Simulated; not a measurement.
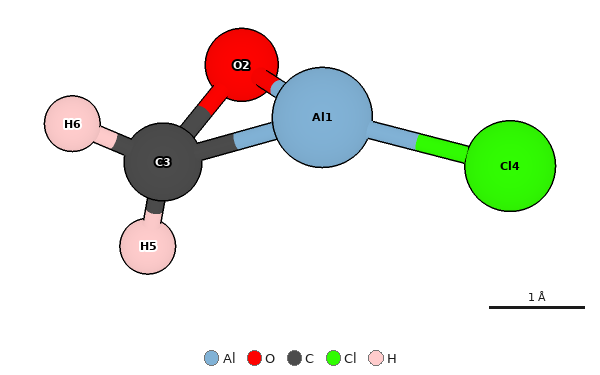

**Figure 1.** The starting structure (ball-and-stick view, seen at a tilt; atoms are numbered from 1 in the order of the input). Sticks mark near contacts. Bond lengths as drawn: Al–C 1.88 Å, Al–Cl 2.10 Å, Al–O 1.73 Å, C–H 1.09 Å and C–O 1.49 Å.

## Geometry relaxation, with input and output: CH2AlClO

The run: geometry relaxation of CH2AlClO. Method and program: RKS PBE0-D4/def2-TZVP.

Figures and captions count atoms from 1; the log counts them from 0 in places.

**Input**
```yaml
crystal:
  periodic: [false, false, false]
  atoms:
    - {symbol: Al, position_ang: [-0.384435, -0.591450, 0.269399]}
    - {symbol: O, position_ang: [1.257495, -0.321849, -0.206658]}
    - {symbol: C, position_ang: [0.410386, -0.477702, -1.425876]}
    - {symbol: Cl, position_ang: [-1.391714, -1.703338, 1.740060]}
    - {symbol: H, position_ang: [0.693780, -1.355243, -2.008803]}
    - {symbol: H, position_ang: [0.417884, 0.414559, -2.055229]}
basis:
  gaussian: {orbitals: def2-TZVP}
hamiltonian: {xc: pbe0, dispersion: d4}
relax: {f_tol: 0.005, max_steps: 200}
```

Machine: 4 threads of Intel Xeon @ 2.50GHz, 180 GiB of memory available, shared host.

Launched with:
```bash
dft run in.yaml --threads 4 --pin off --events-out ev --progress --plain --max-ram 9574MiB
```

**Output**
```
Functional definition: PBE0
  name "PBE0"
  cite "Adamo & Barone, J. Chem. Phys. 110, 6158 (1999) doi:10.1063/1.478522"
  cite "Perdew, Burke & Ernzerhof, Phys. Rev. Lett. 77, 3865 (1996) doi:10.1103/PhysRevLett.77.3865"
  parent pbe
  parameter a = 0.25
  parameter kappa = 0.804
  parameter beta = 0.06672455060314922
  exchange = (1 - a)*pbe_x(kappa = kappa, mu = beta*pi^2/3) + a*exact_x
  correlation = pbe_c(beta = beta)
966 factors; their error is unknown
mean field evaluation 1: about -22219.9245 eV, gradient 6.1e1 eV
mean field evaluation 2: about -22154.5547 eV, gradient 1.6e2 eV
mean field evaluation 4: about -22227.6409 eV, gradient 1.5e1 eV
mean field evaluation 8: about -22228.0861 eV, gradient 1.1e-1 eV
mean field evaluation 16: about -22228.1356 eV, gradient 4.3e-4 eV
mean field -22228.13556729 eV, -816.8689153266 hartree, gradient 2.9e-5 eV, S^2 0.000000; 0 other end points of the search recorded, 0 dependent functions left out
the calculation of the forces begins
reference -22228.13559620 eV, -816.8689163888 hartree; 23, 23 occupied and 125, 125 virtual orbitals, 966 factors
relax step   1: F+E_penalty+E_count = -22228.23039414 eV  Δ(F+E_penalty+E_count) = +0.000e0 eV  max|allowed force component| = 8.781e-1 eV/Å  Δτ_max = 0.0000 Å  (29 SCF iters, accepted)
these checks for a lower state are left out or cut short: starts, cluster_reference, orbital_swaps, neighbouring_geometries, increment
966 factors; their error is unknown
mean field -22228.26732187 eV, -816.8737572180 hartree, gradient 1.2e-5 eV, S^2 0.000000; 0 other end points of the search recorded, 0 dependent functions left out
the calculation of the forces begins
reference -22228.26735075 eV, -816.8737582792 hartree; 23, 23 occupied and 125, 125 virtual orbitals, 966 factors
relax step   2: F+E_penalty+E_count = -22228.36158240 eV  Δ(F+E_penalty+E_count) = -1.312e-1 eV  max|allowed force component| = 6.128e-1 eV/Å  Δτ_max = 0.1413 Å  (32 SCF iters, accepted)
these checks for a lower state are left out or cut short: starts, cluster_reference, orbital_swaps, neighbouring_geometries, increment
966 factors; their error is unknown
mean field evaluation 32: about -22228.2829 eV, gradient 3.2e-3 eV
mean field -22228.28289470 eV, -816.8743295089 hartree, gradient 1.8e-5 eV, S^2 0.000000; 0 other end points of the search recorded, 0 dependent functions left out
the calculation of the forces begins
reference -22228.28292341 eV, -816.8743305639 hartree; 23, 23 occupied and 125, 125 virtual orbitals, 966 factors
relax step   3: F+E_penalty+E_count = -22228.37734760 eV  Δ(F+E_penalty+E_count) = -1.577e-2 eV  max|allowed force component| = 1.206e0 eV/Å  Δτ_max = 0.1809 Å  (37 SCF iters, accepted)
these checks for a lower state are left out or cut short: starts, cluster_reference, orbital_swaps, neighbouring_geometries, increment
966 factors; their error is unknown
mean field -22228.32390921 eV, -816.8758367645 hartree, gradient 7.0e-6 eV, S^2 0.000000; 0 other end points of the search recorded, 0 dependent functions left out
the calculation of the forces begins
reference -22228.32393821 eV, -816.8758378301 hartree; 23, 23 occupied and 125, 125 virtual orbitals, 966 factors
relax step   4: F+E_penalty+E_count = -22228.41825307 eV  Δ(F+E_penalty+E_count) = -4.091e-2 eV  max|allowed force component| = 7.877e-1 eV/Å  Δτ_max = 0.0901 Å  (32 SCF iters, accepted)
these checks for a lower state are left out or cut short: starts, cluster_reference, orbital_swaps, neighbouring_geometries, increment
966 factors; their error is unknown
mean field -22228.34447587 eV, -816.8765925753 hartree, gradient 1.8e-5 eV, S^2 0.000000; 0 other end points of the search recorded, 0 dependent functions left out
the calculation of the forces begins
reference -22228.34450493 eV, -816.8765936430 hartree; 23, 23 occupied and 125, 125 virtual orbitals, 966 factors
relax step   5: F+E_penalty+E_count = -22228.43873076 eV  Δ(F+E_penalty+E_count) = -2.048e-2 eV  max|allowed force component| = 9.315e-2 eV/Å  Δτ_max = 0.0351 Å  (31 SCF iters, accepted)
these checks for a lower state are left out or cut short: starts, cluster_reference, orbital_swaps, neighbouring_geometries, increment
966 factors; their error is unknown
mean field -22228.34588923 eV, -816.8766445152 hartree, gradient 1.7e-5 eV, S^2 0.000000; 0 other end points of the search recorded, 0 dependent functions left out
the calculation of the forces begins
reference -22228.34591835 eV, -816.8766455853 hartree; 23, 23 occupied and 125, 125 virtual orbitals, 966 factors
relax step   6: F+E_penalty+E_count = -22228.44019599 eV  Δ(F+E_penalty+E_count) = -1.465e-3 eV  max|allowed force component| = 1.951e-2 eV/Å  Δτ_max = 0.0152 Å  (32 SCF iters, accepted)
these checks for a lower state are left out or cut short: starts, cluster_reference, orbital_swaps, neighbouring_geometries, increment
966 factors; their error is unknown
mean field -22228.34595133 eV, -816.8766467973 hartree, gradient 1.8e-5 eV, S^2 0.000000; 0 other end points of the search recorded, 0 dependent functions left out
the calculation of the forces begins
reference -22228.34598046 eV, -816.8766478679 hartree; 23, 23 occupied and 125, 125 virtual orbitals, 966 factors
relax step   7: F+E_penalty+E_count = -22228.44026404 eV  Δ(F+E_penalty+E_count) = -6.806e-5 eV  max|allowed force component| = 7.937e-3 eV/Å  Δτ_max = 0.0047 Å  (33 SCF iters, accepted)
these checks for a lower state are left out or cut short: starts, cluster_reference, orbital_swaps, neighbouring_geometries, increment
966 factors; their error is unknown
mean field evaluation 64: about -22228.2970 eV, gradient 1.4e-4 eV
mean field -22228.34595165 eV, -816.8766468092 hartree, gradient 1.8e-5 eV, S^2 0.000000; 0 other end points of the search recorded, 0 dependent functions left out
the calculation of the forces begins
reference -22228.34598079 eV, -816.8766478800 hartree; 23, 23 occupied and 125, 125 virtual orbitals, 966 factors
relax step   8: F+E_penalty+E_count = -22228.44027018 eV  Δ(F+E_penalty+E_count) = -6.138e-6 eV  max|allowed force component| = 7.585e-3 eV/Å  Δτ_max = 0.0019 Å  (33 SCF iters, accepted)
these checks for a lower state are left out or cut short: starts, cluster_reference, orbital_swaps, neighbouring_geometries, increment
966 factors; their error is unknown
mean field -22228.34596183 eV, -816.8766471832 hartree, gradient 1.8e-5 eV, S^2 0.000000; 0 other end points of the search recorded, 0 dependent functions left out
the calculation of the forces begins
reference -22228.34599097 eV, -816.8766482540 hartree; 23, 23 occupied and 125, 125 virtual orbitals, 966 factors
relax step   9: F+E_penalty+E_count = -22228.44027388 eV  Δ(F+E_penalty+E_count) = -3.694e-6 eV  max|allowed force component| = 2.400e-3 eV/Å  Δτ_max = 0.0004 Å  (33 SCF iters, accepted)
966 factors; their error is unknown
mean field evaluation 96: about -22228.3460 eV, gradient 1.2e-3 eV
```

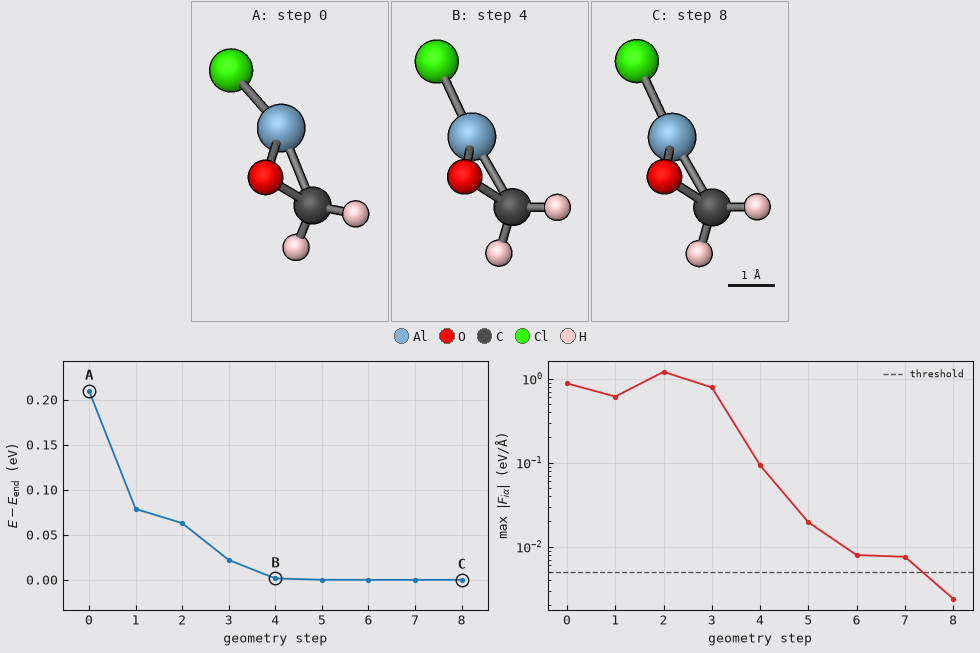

**Figure 2.** Frames of the relaxation (ball-and-stick view, seen at an oblique angle) above the curves, on which the letters mark them (the first geometry is step 0 here and step 1 in the log).

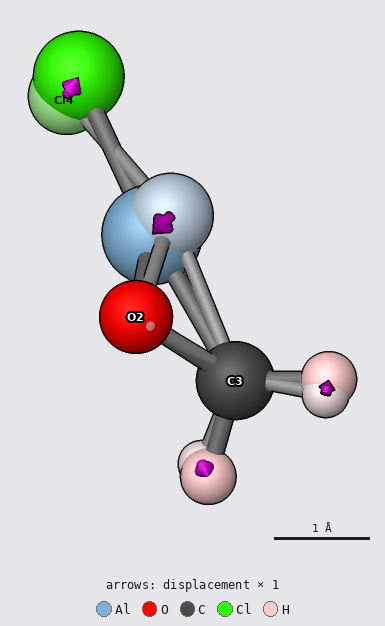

**Figure 3.** Start (faint) and end (solid) with the displacements as pink arrows, at true length (ball-and-stick view, seen at an oblique angle). The two geometries are laid on each other by the best rigid fit. Al1 moves most after the best rigid fit: 0.34 Å. Largest moves by element: Al 0.34 Å, Cl 0.27 Å, H 0.23 Å, O 0.06 Å, C 0.04 Å. Among the contacts that change: Al1–O2 1.731 → 1.694 Å, Al1–Cl4 2.101 → 2.065 Å, O2–C3 1.493 → 1.500 Å, Al1–C3 1.876 → 1.870 Å. Among the angles that change: C3–Al1–Cl4 150.2° → 170.3°, O2–Al1–Cl4 136.9° → 140.2°. Over 8 geometry steps the energy falls by 0.210 eV. Largest force component: 0.88 eV/Å at the start, 0.0024 eV/Å at the end. (Atoms are counted from 1 in the order of the input.)

```
mean field -22228.34596183 eV, -816.8766471832 hartree, gradient 1.8e-5 eV, S^2 0.000000; 1 other end points of the search recorded, 0 dependent functions left out
the calculation of the forces begins
reference -22228.34599097 eV, -816.8766482540 hartree; 23, 23 occupied and 125, 125 virtual orbitals, 966 factors
Total energy: -22228.44030301 eV, -816.8801141578 hartree
Atom 0 at    -0.329211    -0.920233     0.201326 Å, force    -0.001098    -0.000230    -0.000563 eV/Å
Atom 1 at     1.225353    -0.373131    -0.189199 Å, force     0.001191     0.000596    -0.002279 eV/Å
Atom 2 at     0.430197    -0.498181    -1.454879 Å, force    -0.000355    -0.000328     0.002400 eV/Å
Atom 3 at    -1.454879    -1.460218     1.846492 Å, force    -0.000118    -0.000032    -0.000204 eV/Å
Atom 4 at     0.842903    -1.242742    -2.135315 Å, force     0.000164     0.000182     0.000310 eV/Å
Atom 5 at     0.289033     0.459482    -1.955531 Å, force     0.000216    -0.000189     0.000336 eV/Å
Dipole moment:    -0.376129    -0.116269    -0.058204 e Å
```

**Trajectory as extended XYZ (Å, eV, eV/Å), 9 frames, from step=1 to step=9**
```
6
Properties=species:S:1:pos:R:3:forces:R:3 step=1 energy=-22228.23039
Al   -0.3844   -0.5915    0.2694    0.6660  -0.8781  -0.1394
O     1.2575   -0.3218   -0.2067   -0.7917  -0.0443   0.4564
C     0.4104   -0.4777   -1.4259    0.0923   0.4141  -0.1851
Cl   -1.3917   -1.7033    1.7401    0.1898   0.5931  -0.1999
H     0.6938   -1.3552   -2.0088   -0.0839  -0.0502   0.0037
H     0.4179    0.4146   -2.0552   -0.0726  -0.0347   0.0643
6
Properties=species:S:1:pos:R:3:forces:R:3 step=2 energy=-22228.36158
Al   -0.3831   -0.7271    0.2296    0.5531  -0.3762  -0.0640
O     1.2387   -0.3313   -0.1894   -0.6128  -0.1566   0.0972
C     0.4322   -0.4752   -1.4437   -0.1051   0.2022   0.0147
Cl   -1.4121   -1.6212    1.8090    0.1140   0.3406  -0.1914
H     0.7383   -1.3241   -2.0600    0.0649   0.0603   0.0537
H     0.3894    0.4437   -2.0326   -0.0142  -0.0703   0.0896
6
Properties=species:S:1:pos:R:3:forces:R:3 step=3 energy=-22228.37735
Al   -0.3263   -0.8977    0.2105    0.0483  -0.0287   0.1628
O     1.2313   -0.3727   -0.1811   -0.5977  -0.0290  -0.3661
C     0.3617   -0.4959   -1.4791    1.2063  -0.5808   0.6085
Cl   -1.4508   -1.4838    1.8524    0.0548   0.0609  -0.1753
H     0.8572   -1.2409   -2.1159   -0.4417   0.1116   0.0169
H     0.3303    0.4560   -1.9739   -0.2701   0.4660  -0.2467
6
Properties=species:S:1:pos:R:3:forces:R:3 step=4 energy=-22228.41825
Al   -0.2876   -0.9055    0.2308   -0.5323  -0.1150  -0.2569
O     1.2361   -0.3584   -0.1939    0.7877   0.2015   0.0356
C     0.4458   -0.4898   -1.4475   -0.5365  -0.1438  -0.0391
Cl   -1.4764   -1.4753    1.8130    0.0052  -0.0106   0.1484
H     0.8078   -1.2636   -2.1268    0.1586   0.1045   0.0573
H     0.2776    0.4575   -1.9627    0.1172  -0.0365   0.0547
6
Properties=species:S:1:pos:R:3:forces:R:3 step=5 energy=-22228.43873
Al   -0.3183   -0.9076    0.2139   -0.0932  -0.0208  -0.0570
O     1.2299   -0.3660   -0.1937    0.0772   0.0205   0.0311
C     0.4222   -0.4948   -1.4543    0.0567  -0.0397  -0.0053
Cl   -1.4610   -1.4752    1.8387    0.0250   0.0182   0.0034
H     0.8315   -1.2514   -2.1260   -0.0322   0.0403   0.0102
H     0.2991    0.4600   -1.9657   -0.0335  -0.0184   0.0178
6
Properties=species:S:1:pos:R:3:forces:R:3 step=6 energy=-22228.44020
Al   -0.3255   -0.9172    0.2045   -0.0119  -0.0086  -0.0088
O     1.2283   -0.3723   -0.1901   -0.0030   0.0059  -0.0035
C     0.4283   -0.4984   -1.4545    0.0195   0.0015   0.0023
Cl   -1.4574   -1.4623    1.8435    0.0036   0.0029   0.0051
H     0.8413   -1.2436   -2.1341   -0.0079   0.0017  -0.0001
H     0.2884    0.4589   -1.9565   -0.0002  -0.0034   0.0050
6
Properties=species:S:1:pos:R:3:forces:R:3 step=7 energy=-22228.44026
Al   -0.3276   -0.9206    0.2020   -0.0049   0.0025   0.0017
O     1.2264   -0.3725   -0.1892   -0.0042  -0.0020  -0.0079
C     0.4297   -0.4981   -1.4547    0.0064   0.0008   0.0022
Cl   -1.4559   -1.4602    1.8455    0.0015  -0.0006   0.0007
H     0.8421   -1.2429   -2.1350    0.0017   0.0010   0.0005
H     0.2887    0.4594   -1.9557   -0.0006  -0.0018   0.0028
6
Properties=species:S:1:pos:R:3:forces:R:3 step=8 energy=-22228.44027
Al   -0.3292   -0.9202    0.2011   -0.0028  -0.0014   0.0042
O     1.2253   -0.3731   -0.1895    0.0049   0.0011   0.0062
C     0.4301   -0.4983   -1.4546    0.0016   0.0018  -0.0076
Cl   -1.4547   -1.4601    1.8462   -0.0022  -0.0011   0.0031
H     0.8429   -1.2427   -2.1350   -0.0001  -0.0022  -0.0034
H     0.2890    0.4594   -1.9552   -0.0014   0.0018  -0.0025
6
Properties=species:S:1:pos:R:3:forces:R:3 step=9 energy=-22228.44027
Al   -0.3292   -0.9202    0.2013   -0.0011  -0.0002  -0.0006
O     1.2254   -0.3731   -0.1892    0.0012   0.0006  -0.0023
C     0.4302   -0.4982   -1.4549   -0.0004  -0.0003   0.0024
Cl   -1.4549   -1.4602    1.8465   -0.0001   0.0000  -0.0002
H     0.8429   -1.2427   -2.1353    0.0002   0.0002   0.0003
H     0.2890    0.4595   -1.9555    0.0002  -0.0002   0.0003
```

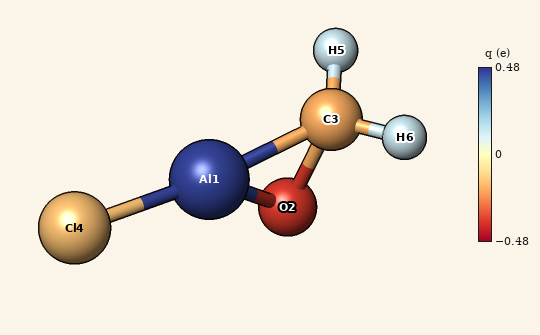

**Figure 4.** Mulliken charges, as the colour of each atom (ball-and-stick view, seen at a tilt; atoms are numbered from 1 in the order of the input). By element: Al +0.45, O −0.37, C −0.19, Cl −0.15 and H +0.13 e.

**Results in brief**

| quantity | value |
| --- | --- |
| outcome | converged |
| total energy | −22228.4403 eV |
| mean-field energy | −22228.3460 eV |
| dispersion energy | −0.0943 eV |
| SCF solution under orbital rotations | stable |
| largest force (length of the vector) at the end | 0.003 eV/Å |
| dipole moment | 1.91 D |
| wall time | 35 s (CPU time 1.9 min) |
| peak memory | 0.5 GiB |
